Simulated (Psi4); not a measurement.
# SF2 (sulfur difluoride) at CAM-B3LYP/def2-TZVP

Aim: the vertical singlet–triplet gap of SF2 (sulfur difluoride) at CAM-B3LYP/def2-TZVP, from 2 runs. 

The results are computed with Psi4 1.11.

**The experiment to reproduce.**

NIST CCCBDB quotes, for the gas: dipole moment 1.05 D.

The runs below are set against these values where they give the same quantity.

**1. Starting point**

The species is SF2 (3 atoms), meant as a singlet with charge 0. SMILES: `FSF`. The coordinates come from a PBE0-D4/def2-TZVP relaxation.

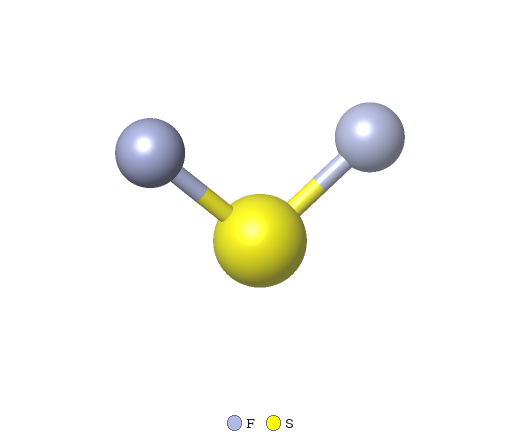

The structure, seen from a chosen angle (fluorine light blue, sulfur yellow).

**2. Energy and gradient at CAM-B3LYP/def2-TZVP**

Input file f2s.in:

```
memory 2200 MB

molecule {
  F      0.440140     1.116450     0.365400
  S     -0.601990     0.126530    -0.315250
  F      0.161840    -1.242970    -0.050150
  symmetry c1
  no_reorient
  no_com
}

set {
  basis                def2-TZVP
  reference            rks
  puream               true
  e_convergence        1e-09
  d_convergence        1e-08
  scf_type             pk
  dft_radial_points    99
  dft_spherical_points 590
}

E, wfn = gradient('cam-b3lyp', return_wfn=True)
oeprop(wfn, 'WIBERG_LOWDIN_INDICES', 'DIPOLE', 'MAYER_INDICES')
print_variables()
```

The run is started by

```bash
$ psi4 -n 1 f2s.in f2s.out
```

f2s.out, shortened:

```text
[...]
  Running in c1 symmetry.
[...]
  Nuclear repulsion =  113.601141047721853
[...]
  Multiplicity = 1
[...]
  Nalpha       = 17
  Nbeta        = 17
[...]
    Number of basis functions: 99
[...]
   @RKS iter   1:  -597.84852965932237   -2.18462e-01   4.63068e-03 DIIS/ADIIS
[...]
   @RKS iter  11:  -597.89998695096767   -1.25056e-12   3.39898e-09 DIIS
[...]
    Orbital Energies [Eh]
    ---------------------
    Doubly Occupied:
       1A    -89.070533     2A    -24.804410     3A    -24.804403
       4A     -8.134856     5A     -6.103304     6A     -6.098767
       7A     -6.084130     8A     -1.356663     9A     -1.314123
      10A     -0.821972    11A     -0.645813    12A     -0.606227
      13A     -0.591018    14A     -0.542589    15A     -0.525578
      16A     -0.502873    17A     -0.318223
[...]
  @RKS Final Energy:  -597.89998695096767
   => Energetics <=
    Nuclear Repulsion Energy =            113.6011410477218533
    One-Electron Energy =               -1053.9916082287754762
    Two-Electron Energy =                 377.7598316107605001
    DFT Exchange-Correlation Energy =     -35.2693513806744932
    Empirical Dispersion Energy =           0.0000000000000000
    VV10 Nonlocal Energy =                  0.0000000000000000
    Total Energy =                       -597.8999869509676728
[...]
  -Total Gradient:
     Atom            X                  Y                   Z
    ------   -----------------  -----------------  -----------------
       1       -0.000958816914    -0.000507222889    -0.000581203382
       2        0.001812708277    -0.000383206167     0.000949037593
       3       -0.000797063845     0.000878490735    -0.000338073977
[...]
 Multipole Moments:
 ------------------------------------------------------------------------------------
     Multipole            Electronic (a.u.)      Nuclear  (a.u.)        Total (a.u.)
 ------------------------------------------------------------------------------------
 L = 1.  Multiply by 2.5417464519 to convert [e a0] to [Debye]
 Dipole X            :          7.5567289           -7.9633437           -0.4066148
 Dipole Y            :         -1.5884646            1.6739194            0.0854548
 Dipole Z            :          3.9572151           -4.1701531           -0.2129381
 Magnitude           :                                                    0.4668841
[...]
```

Run time: 49 s. Hardware: 1 thread of Intel Xeon at 2.50GHz (Skylake/Cascade Lake), shared host; peak memory 0.87 GiB.

**3. The triplet at the same level**

Input file calc.py:

```python
import psi4

psi4.set_memory('2200 MB')
psi4.set_num_threads(1)
psi4.set_output_file('f2s.out', False)

molecule = psi4.geometry("""
0 3
F      0.440140     1.116450     0.365400
S     -0.601990     0.126530    -0.315250
F      0.161840    -1.242970    -0.050150
units angstrom
symmetry c1
no_reorient
no_com
""")

options = {'basis': 'def2-TZVP', 'reference': 'uks', 'puream': True, 'e_convergence': 1e-09, 'd_convergence': 1e-08, 'scf_type': 'pk', 'dft_radial_points': 99, 'dft_spherical_points': 590, 'maxiter': 100}
psi4.set_options(options)

e = psi4.gradient('cam-b3lyp')
print('gradient / Eh bohr^-1')
print(e.np.round(6))
```

The run is started by

```bash
$ python calc.py
```

f2s.out, shortened:

```text
[...]
  Running in c1 symmetry.
[...]
  Nuclear repulsion =  113.601141047721853
[...]
  Multiplicity = 3
[...]
  Nalpha       = 18
  Nbeta        = 16
[...]
    Number of basis functions: 99
[...]
   @UKS iter   1:  -597.74161568139129   -1.11548e-01   4.82340e-03 ADIIS/DIIS
[...]
   @UKS iter  13:  -597.80329884007278   -1.13687e-12   2.44654e-09 DIIS
[...]
   @S^2 Observed:                2.005957313E+00
[...]
  @UKS Final Energy:  -597.80329884007278
   => Energetics <=
    Nuclear Repulsion Energy =            113.6011410477218533
    One-Electron Energy =               -1053.6774273996902593
    Two-Electron Energy =                 377.5482631910211921
    DFT Exchange-Correlation Energy =     -35.2752756791255209
    Empirical Dispersion Energy =           0.0000000000000000
    VV10 Nonlocal Energy =                  0.0000000000000000
    Total Energy =                       -597.8032988400727845
[...]
 Multipole Moments:
 ------------------------------------------------------------------------------------
     Multipole            Electronic (a.u.)      Nuclear  (a.u.)        Total (a.u.)
 ------------------------------------------------------------------------------------
 L = 1.  Multiply by 2.5417464519 to convert [e a0] to [Debye]
 Dipole X            :          7.7156405           -7.9633437           -0.2477032
 Dipole Y            :         -1.6218670            1.6739194            0.0520524
 Dipole Z            :          4.0404341           -4.1701531           -0.1297190
 Magnitude           :                                                    0.2844175
[...]
  -Total Gradient:
     Atom            X                  Y                   Z
    ------   -----------------  -----------------  -----------------
       1       -0.048725224179     0.011202534615    -0.025409278967
       2        0.097730840768    -0.020540582840     0.051180024328
       3       -0.048946107866     0.009325546608    -0.025739580999
[...]
```

On the terminal:

```text
gradient / Eh bohr^-1
[[-0.048725  0.011203 -0.025409]
 [ 0.097731 -0.020541  0.05118 ]
 [-0.048946  0.009326 -0.02574 ]]
```

Wall time 66 s (1 thread of Intel Xeon at 2.50GHz (Skylake/Cascade Lake), shared host); peak memory 0.87 GiB.

**4. Results**

At CAM-B3LYP/def2-TZVP:

| quantity | value |
| --- | --- |
| singlet: total energy | -597.89999 Eh |
| singlet: dipole moment | 1.19 D |
| singlet: HOMO energy | -8.66 eV |
| singlet: LUMO energy | -0.46 eV |
| singlet: HOMO–LUMO gap | 8.20 eV |
| singlet: largest force on an atom | 0.107 eV/Å |
| triplet: total energy | -597.80330 Eh |
| triplet: dipole moment | 0.72 D |
| triplet: HOMO energy (highest over α and β) | -6.03 eV |
| triplet: LUMO energy (lowest over α and β) | -3.10 eV |
| triplet: ⟨S²⟩ | 2.006 |
| triplet: largest force on an atom | 5.770 eV/Å |
| vertical energy of the triplet above the singlet | 2.631 eV |

**Reading.** At this shape the triplet lies 2.63 eV (61 kcal/mol) above the singlet. At CAM-B3LYP/def2-TZVP: The measured dipole moment is 1.05 D (NIST CCCBDB); the computed value is 0.14 D (13 %) too high.
